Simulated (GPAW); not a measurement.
# Bands by layer and vacuum level of monolayer Nb2CS2, part 4 of 5

How far below the vacuum do the levels of monolayer Nb2CS2 lie, and where along the normal do they sit?

GPAW 26.7.0; DFT, LDA, PAW datasets of GPAW, plane waves, scalar-relativistic.

So far, work function, upper face (eV): step 3 (relaxing the atoms) 6.13; step 4 (bands by layer) 5.83.

**5. Core holes**

System of this step: Nb2CS2. The cell holds 20 atoms: 8 S, 8 Nb and 4 C. Its edges and angles: a = 6.548 Å, b = 6.548 Å, c = 20.263 Å, α = 90.0°, β = 90.0°, γ = 120.0°. It derives from Nb2CS2. How the cell was made: sheets cut from a layered crystal; 1 sheet. Regions: L1, 4 atoms (4 S); L2, 4 atoms (4 Nb); L3, 4 atoms (4 C); in, 4 atoms (4 Nb); rest, 4 atoms (4 S). Vacuum lies along c.

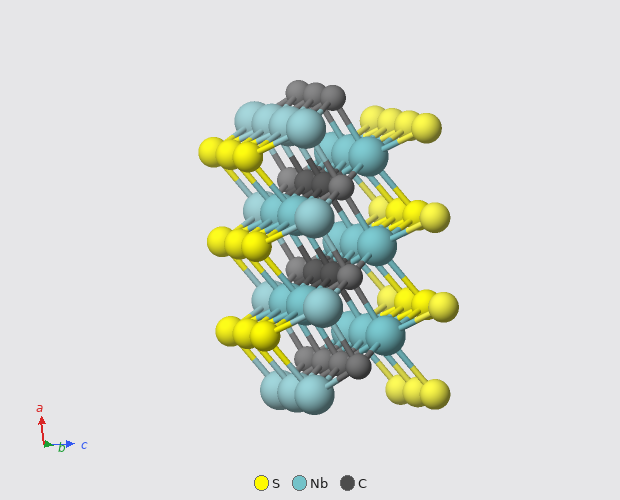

The cell of this step (sulfur yellow, niobium teal, carbon dark grey). Some periodic images of atoms are drawn too.

One site of each element is chosen, so the run gives levels and no shifts between sites. Each chosen atom gets a core hole in a self-consistent pass of its own, in a cell repeated 2×2×1 to part the hole from its images.

Input file run.py:

```python
import json
import numpy as np
from ase import Atoms
from ase.parallel import paropen
from gpaw import GPAW, PW, FermiDirac, Mixer, MixerDif, setup_paths

setup_paths.insert(0, '.')
atoms = Atoms(['S', 'S', 'S', 'S', 'Nb', 'Nb', 'Nb', 'Nb', 'C', 'C', 'C', 'C', 'Nb', 'Nb', 'Nb', 'Nb', 'S', 'S', 'S', 'S'],
              cell=[[6.548, 0.0, 0.0], [-3.274, 5.670734, 0.0], [0.0, 0.0, 20.262767]],
              scaled_positions=[[0.166667, 0.333333, 0.636574], [0.166667, 0.833333, 0.636574], [0.666667, 0.333333, 0.636574], [0.666667, 0.833333, 0.636574], [0.0, -0.0, 0.557086], [0.0, 0.5, 0.557086], [0.5, -0.0, 0.557086], [0.5, 0.5, 0.557086], [0.333333, 0.166667, 0.5], [0.333333, 0.666667, 0.5], [0.833333, 0.166667, 0.5], [0.833333, 0.666667, 0.5], [0.166666, 0.333333, 0.442914], [0.166666, 0.833333, 0.442914], [0.666666, 0.333333, 0.442914], [0.666666, 0.833333, 0.442914], [0.0, -0.0, 0.363426], [0.0, 0.5, 0.363426], [0.5, -0.0, 0.363426], [0.5, 0.5, 0.363426]],
              pbc=(True, True, True))
params = dict(mode=PW(500),
              xc='LDA',
              kpts={'size': (6, 6, 1), 'gamma': True},
              occupations=FermiDirac(0.02),
              nbands=-8,
              maxiter=200,
              txt='gs.txt',
              mixer=Mixer(0.05, 8, 80))
atoms.calc = calc = GPAW(**params)
atoms.get_potential_energy()
ef = calc.get_fermi_level()
nk, ns = len(calc.get_ibz_k_points()), calc.get_number_of_spins()
out = dict(free=atoms.get_potential_energy(force_consistent=True), ef=ef, nel=calc.get_number_of_electrons(), cell=atoms.cell[:], frac=atoms.get_scaled_positions(wrap=False),
           eig=[[calc.get_eigenvalues(k, s) for k in range(nk)] for s in range(ns)], forces=atoms.get_forces(apply_constraint=False))
out['v'] = calc.get_electrostatic_potential().mean(axis=(0, 1))
out['site_potential'] = calc.get_atomic_electrostatic_potentials()
e0 = out['free'] + calc.get_reference_energy()
out['levels'] = {}
for i in [0, 4, 8]:
    hole = atoms.copy()
    hole.calc = GPAW(**{**params, 'charge': -1, 'txt': f'hole{i}.txt', 'setups': {**params.get('setups', {}), i: 'hole' + params.get('setups', {}).get(atoms[i].symbol, '')}})
    out['levels'][i] = hole.get_potential_energy(force_consistent=True) + hole.calc.get_reference_energy() - e0
    with paropen('out.json', 'w') as f:
        json.dump(out, f, default=lambda a: a.tolist())
```

The run is started by

```console
> gpaw-setup -f LDA S > setup.log
> gpaw-setup -f LDA Nb > setup.log
> gpaw-setup -f LDA C > setup.log
> gpaw-setup -f LDA --core-hole=3d,1.0 --name=hole Nb > setup.log
> gpaw-setup -f LDA --core-hole=2p,1.0 --name=hole S > setup.log
> gpaw-setup -f LDA --core-hole=1s,1.0 --name=hole C > setup.log
> OMP_NUM_THREADS=1 mpirun -n 4 gpaw python run.py > run.log
```

Numbers of over 12 decimals in the logs are rounded to 6 here.

Log:

```text
__  _  _
 | _ |_)|_||  |
 |__||  | ||/\| - 26.7.0

units:  Angstrom and eV
cores:  4
OpenMP: True

Versions:

Paths:

Git-hashes:

OMP_NUM_THREADS: 1

Environment variables:
  GPAW_CPUPY:          False
  GPAW_DEBUG:          False
  GPAW_MPI_BACKEND:    cgpaw
  GPAW_MPI_OPTIONS:    None
  GPAW_NO_C_EXTENSION: False
  GPAW_NO_GPU_MPI:     False
  GPAW_TRACE:          False
  GPAW_USE_GPUS:       False

Input parameters:
  mode=PW(ecut=500.0),
  kpts=MonkhorstPack(size=(6, 6, 1), gamma=True),
  maxiter=200,
  mixer=Pulay(name='pulay', nmaxold=8, beta=0.05, weight=80, sigma=0.015, g_ss=None),
  nbands=-8,
  occupations=Occupations(name='fermi-dirac', width=0.02, fixmagmom=False),
  xc=XC(name='LDA')

Diagonalizing LCAO Hamiltonian
Converting LCAO to pw mode

          S       S
            S       S

         Nb      Nb
           NbC     NbC
          Nb    C Nb    C
            Nb      Nb

         S       S
           S       S

Atoms  # Å, Bohr magnetons
|    | symbol |         x |        y |         z |    initial magnetic moments |
|----|--------|-----------|----------|-----------|-----------------------------|
|  0 |      S |  0.000003 | 1.890243 | 12.898751 | ( 0.0000,  0.0000,  0.0000) |
|  1 |      S | -1.636997 | 4.725610 | 12.898751 | ( 0.0000,  0.0000,  0.0000) |
|  2 |      S |  3.274003 | 1.890243 | 12.898751 | ( 0.0000,  0.0000,  0.0000) |
|  3 |      S |  1.637003 | 4.725610 | 12.898751 | ( 0.0000,  0.0000,  0.0000) |
|  4 |     Nb |  0.000000 | 0.000000 | 11.288104 | ( 0.0000,  0.0000,  0.0000) |
|  5 |     Nb | -1.637000 | 2.835367 | 11.288104 | ( 0.0000,  0.0000,  0.0000) |
|  6 |     Nb |  3.274000 | 0.000000 | 11.288104 | ( 0.0000,  0.0000,  0.0000) |
|  7 |     Nb |  1.637000 | 2.835367 | 11.288104 | ( 0.0000,  0.0000,  0.0000) |
|  8 |      C |  1.636997 | 0.945124 | 10.131384 | ( 0.0000,  0.0000,  0.0000) |
|  9 |      C | -0.000003 | 3.780491 | 10.131384 | ( 0.0000,  0.0000,  0.0000) |
| 10 |      C |  4.910997 | 0.945124 | 10.131384 | ( 0.0000,  0.0000,  0.0000) |
| 11 |      C |  3.273997 | 3.780491 | 10.131384 | ( 0.0000,  0.0000,  0.0000) |
| 12 |     Nb | -0.000003 | 1.890243 |  8.974663 | ( 0.0000,  0.0000,  0.0000) |
| 13 |     Nb | -1.637003 | 4.725610 |  8.974663 | ( 0.0000,  0.0000,  0.0000) |
| 14 |     Nb |  3.273997 | 1.890243 |  8.974663 | ( 0.0000,  0.0000,  0.0000) |
| 15 |     Nb |  1.636997 | 4.725610 |  8.974663 | ( 0.0000,  0.0000,  0.0000) |
| 16 |      S |  0.000000 | 0.000000 |  7.364016 | ( 0.0000,  0.0000,  0.0000) |
| 17 |      S | -1.637000 | 2.835367 |  7.364016 | ( 0.0000,  0.0000,  0.0000) |
| 18 |      S |  3.274000 | 0.000000 |  7.364016 | ( 0.0000,  0.0000,  0.0000) |
| 19 |      S |  1.637000 | 2.835367 |  7.364016 | ( 0.0000,  0.0000,  0.0000) |

Unit cell  # Å
| periodic |         x |        y |         z |   lengths |     angles |
|----------|-----------|----------|-----------|-----------|------------|
|      yes |  6.548000 | 0.000000 |  0.000000 |  6.548000 |  90.000000 |
|      yes | -3.274000 | 5.670734 |  0.000000 |  6.548000 |  90.000000 |
|      yes |  0.000000 | 0.000000 | 20.262767 | 20.262767 | 120.000002 |

Number of symmetries: 1
Symmetry operations  # r_c * U_cc + t_c -> r_c
|   | kind |            matrix            |
|---|------|------------------------------|
| 0 |  E   |  1, 0, 0,  0, 1, 0,  0, 0, 1 |

BZ-sampling:
  Number of BZ points: 36
  Number of IBZ points: 20

  Monkhorst-Pack size: [6, 6, 1]
  Monkhorst-Pack shift: [0.083333, 0.083333, 0.0]

K-points  # in reciprocal-cell coordinates
|     |                                coordinates |     weight |
|-----|--------------------------------------------|------------|
|   0 | (  0.00000000,   0.00000000,   0.00000000) | 0.02777778 |
|   1 | (  0.00000000,   0.16666667,   0.00000000) | 0.05555556 |
|   2 | (  0.00000000,   0.33333333,   0.00000000) | 0.05555556 |
|   3 | (  0.00000000,   0.50000000,   0.00000000) | 0.02777778 |
|   4 | (  0.16666667,  -0.33333333,   0.00000000) | 0.05555556 |
|   5 | (  0.16666667,  -0.16666667,   0.00000000) | 0.05555556 |
|   6 | (  0.16666667,   0.00000000,   0.00000000) | 0.05555556 |
|   7 | (  0.16666667,   0.16666667,   0.00000000) | 0.05555556 |
|   8 | (  0.16666667,   0.33333333,   0.00000000) | 0.05555556 |
|   9 | (  0.16666667,   0.50000000,   0.00000000) | 0.05555556 |
| ... |                                            |            |
|  19 | (  0.50000000,   0.50000000,   0.00000000) | 0.02777778 |

Plane wave coefficients: 19182
Cutoff: 500.0 eV

Spin-components: 1 (collinear spins)
Bands:           92
Projectors:      108
Spin-degeneracy: 2
Datatype:        complex128

  Storage: CPU
  Wave functions: 562_274_560 bytes (140_568_640 per core)
  Projectors: 275_025_600 bytes (68_756_400 per core)

Parallelization:
  kpt:    4
  domain: 1
  band:   1

Density:
  Valence electrons: 168.0
  Components: 1
  Grid points: [ 35  35 105]
  Charge: 0.0  # |e|

Potential:
  Grid points: [ 35  35 105]

species:
  S:
    name:    Sulfur
    Z:       16.0
    valence: 6
    core:    10
    charge:  0.0  # [|e|]
    compensation charges:
      type: gauss
      rc: 0.24  # [Å]
      lmax: 2
    cutoffs:
      filter: 1.77  # [Å]
      core: 1.66  # [Å]
    projectors
    | kind |    occ | energy [eV] | rcut [Å] |
    |------|--------|-------------|----------|
    |   3s |  2.000 |     -17.278 |    0.974 |
    |   3p |  4.000 |      -7.106 |    0.979 |
    |    s |        |       9.933 |    0.974 |
    |    p |        |      20.105 |    0.979 |
    |    d |        |       0.000 |    0.900 |

    Using partial waves for S as LCAO basis

  Nb:
    name:    Niobium
    Z:       41.0
    valence: 13
    core:    28
    charge:  0.0  # [|e|]
    compensation charges:
      type: gauss
      rc: 0.40  # [Å]
      lmax: 2
    cutoffs:
      filter: 2.35  # [Å]
      core: 1.51  # [Å]
    projectors
    | kind |    occ | energy [eV] | rcut [Å] |
    |------|--------|-------------|----------|
    |   4s |  2.000 |     -58.430 |    1.323 |
    |   5s |  1.000 |      -4.193 |    1.323 |
    |   4p |  6.000 |     -34.616 |    1.323 |
    |   5p |  0.000 |      -1.221 |    1.323 |
    |   4d |  4.000 |      -3.208 |    1.244 |
    |    d |        |      24.003 |    1.244 |

    Using partial waves for Nb as LCAO basis

  C:
    name:    Carbon
    Z:       6.0
    valence: 4
    core:    2
    charge:  0.0  # [|e|]
    compensation charges:
      type: gauss
      rc: 0.20  # [Å]
      lmax: 2
    cutoffs:
      filter: 1.14  # [Å]
      core: 1.14  # [Å]
    projectors
    | kind |    occ | energy [eV] | rcut [Å] |
    |------|--------|-------------|----------|
    |   2s |  2.000 |     -13.639 |    0.635 |
    |   2p |  2.000 |      -5.414 |    0.635 |
    |    s |        |      13.573 |    0.635 |
    |    p |        |      21.797 |    0.635 |
    |    d |        |       0.000 |    0.635 |

    Using partial waves for C as LCAO basis

Reference energy: -921036.122203  # eV

eigensolver:
  PPCG
  Converge bands: occupied
  niter=2

density mixing:
  Pulay-Mixer
  Linear mixing parameters: 0.05
  Old densities: 8
  Fourier metric: weight=80, sigma=0.015

occupation numbers:
  Fermi-Dirac:
    width: 0.0200  # eV

poisson solver:
  ecut: 4000.0  # eV

xc functional:
  name: None

Initialization done in: 10.449 s

convergence criteria:
- Maximum [total energy] change in last 3 cyles: 0.0005 eV / valence electron
- Maximum integral of absolute [dens]ity change: 0.0001 electrons / valence electron
- Maximum integral of absolute [eigenst]ate change: 4e-08 eV^2 / valence electron
maximum number of iterations: 200

SCF iterations
|iter     |     time |      energy | eigst |  dens |
|---------|----------|-------------|-------|-------|
|iter:   1|       0s | -211.251341 | +0.34 |       |
|iter:   2|      19s | -204.796499 | -0.83 | -0.86 |
|iter:   3|      38s | -189.495081 | +0.23 | -0.93 |
|iter:   4|      57s | -189.551908 | -1.40 | -1.36 |
|iter:   5|      76s | -189.134582 | -1.17 | -1.41 |
|iter:   6|      95s | -189.223267 | -2.24 | -1.63 |
|iter:   7|     115s | -188.992212 | -2.37 | -1.60 |
|iter:   8|     134s | -188.931548 | -1.42 | -1.77 |
|iter:   9|     153s | -189.055329 | -1.64 | -2.09 |
|iter:  10|     172s | -188.864616 | -1.79 | -1.95 |
|iter:  11|     192s | -188.879958 | -2.60 | -2.46 |
|iter:  12|     211s | -188.875367c| -3.68 | -2.40 |
|iter:  13|     230s | -188.846599c| -2.40 | -2.42 |
|iter:  14|     250s | -188.847813c| -3.74 | -3.14 |
|iter:  15|     269s | -188.847223c| -4.81 | -3.14 |
|iter:  16|     288s | -188.846889c| -4.39 | -3.31 |
|iter:  17|     307s | -188.846911c| -5.41 | -3.75 |
|iter:  18|     327s | -188.846903c| -6.24 | -4.00c|
|iter:  19|     346s | -188.846903c| -6.60 | -4.16c|
|iter:  20|     365s | -188.846903c| -7.41c| -4.23c|

Converged in 20 steps
SCF loop duration: 385.083 s (19.254 s/step)
Energy contributions relative to reference atoms: (reference = -921036.122203)

Energy contributions:
  Kinetic:          84.280083
  Coulomb:        -131.148441
  Zero:             -0.667592
  External:          0.000000
  Xc:             -141.299529
  Entropy:          -0.022850
  Spinorbit:         0.000000
  ----------------------------
  Free energy:    -188.858328
  Extrapolated:   -188.846903

dipole moment: (-62.080076, -68.107397, 0.000024)  # |e|*Ang

Fermi level: 0.323
Eigenvalues  # (at kpt = [0.000, 0.000, 0.000])
| band index |      eig [eV] | occ [0-2] |
|------------|---------------|-----------|
|          0 |       -55.093 |     2.000 |
|        ... |               |           |
|         78 |        -0.967 |     2.000 |
|         79 |        -0.967 |     2.000 |
|         80 |        -0.967 |     2.000 |
|         81 |        -0.618 |     2.000 |
|         82 |        -0.618 |     2.000 |
|         83 |         0.262 |     1.907 |
|         84 |         0.283 |     1.762 |
|         85 |         0.283 |     1.762 |
|         86 |         1.828 |     0.000 |
|         87 |         1.828 |     0.000 |
|         88 |         1.929 |     0.000 |
|         89 |         1.929 |     0.000 |
|         90 |         1.929 |     0.000 |
|         91 |         2.473 |     0.000 |

No gap
No difference between direct/indirect transitions

Forces  # eV/Ang
|        x |        y |        z |
|----------|----------|----------|
| -0.00006 |  0.00031 | -0.11609 |  # S    0
|  0.00026 | -0.00016 | -0.11612 |  # S    1
|  0.00001 | -0.00002 | -0.11595 |  # S    2
| -0.00031 | -0.00012 | -0.11610 |  # S    3
| -0.00001 |  0.00001 |  0.24321 |  # Nb   4
|  0.00007 |  0.00005 |  0.24337 |  # Nb   5
| -0.00000 | -0.00008 |  0.24338 |  # Nb   6
| -0.00008 |  0.00005 |  0.24334 |  # Nb   7
|  0.00001 | -0.00005 | -0.00002 |  # C    8
|  0.00004 | -0.00004 |  0.00006 |  # C    9
|  0.00005 | -0.00005 | -0.00001 |  # C   10
|  0.00003 | -0.00002 | -0.00002 |  # C   11
|  0.00001 | -0.00007 | -0.24327 |  # Nb  12
| -0.00006 |  0.00007 | -0.24322 |  # Nb  13
|  0.00002 |  0.00001 | -0.24324 |  # Nb  14
|  0.00009 |  0.00008 | -0.24325 |  # Nb  15
| -0.00007 |  0.00004 |  0.11632 |  # S   16
| -0.00018 | -0.00016 |  0.11608 |  # S   17
|  0.00004 |  0.00024 |  0.11608 |  # S   18
|  0.00016 | -0.00010 |  0.11608 |  # S   19

Force computation time: 3.670  # s

timing:  # [seconds]
  Total:  2008.755  # ━━━━━━━━━━━━━━━━━━━━━━━━━━━━━━━━━━━━━━━━━━━━━━━━━━━━━━━
  Init:     10.130  # ╸
  SCF:     385.083  # ━━━━━━━━━━╸
  Forces:    3.670  #

Max RSS: 1182.406  # MiB
```

Run time: 34 min. Hardware: 4 MPI ranks of Arm Neoverse V2, shared host; 2.2 h of CPU time.

This step gave:

```yaml
free_energy: -188.8583 eV
fermi_energy: 0.3227 eV
work_function_upper_face: 5.835 eV
work_function_lower_face: 5.835 eV
```

Levels are total-energy differences with one electron taken from the core. The electron goes to the Fermi level, so the difference is a binding energy from E_F. The hole's nearest image is 6.5 Å away, and the holes carry no spin, so absolute levels are rough.

```tsv
atom	region	shell	level (eV)	shift (eV)	j lines (eV)	doubts
S1	layer 1	2p	161.95	-	-	-
Nb5	layer 2	3d	203.29	-	-	-
C9	layer 3	1s	286.00	-	-	-
```

Levels of p, d and f shells are means over their two j lines, weighted by degeneracy; the splitting comes from the atom's own solve. 

(Part 4 of 5 ends here.)

[Logs are printed without paths, hosts, clocks, repeated set-up lines and the standing remarks that a program may print on its own settings, such as how far it seeks lower states.]

[Hosts, paths, dates, database ids (printed as entryN), source tags and the programs' standing remarks are cut or masked in the printed files.]

[Maps of the electrostatic potential energy from the unnamed code leave out the sawtooth potential of an applied field or a dipole correction, so their vacuum need not be flat; work functions include it.]
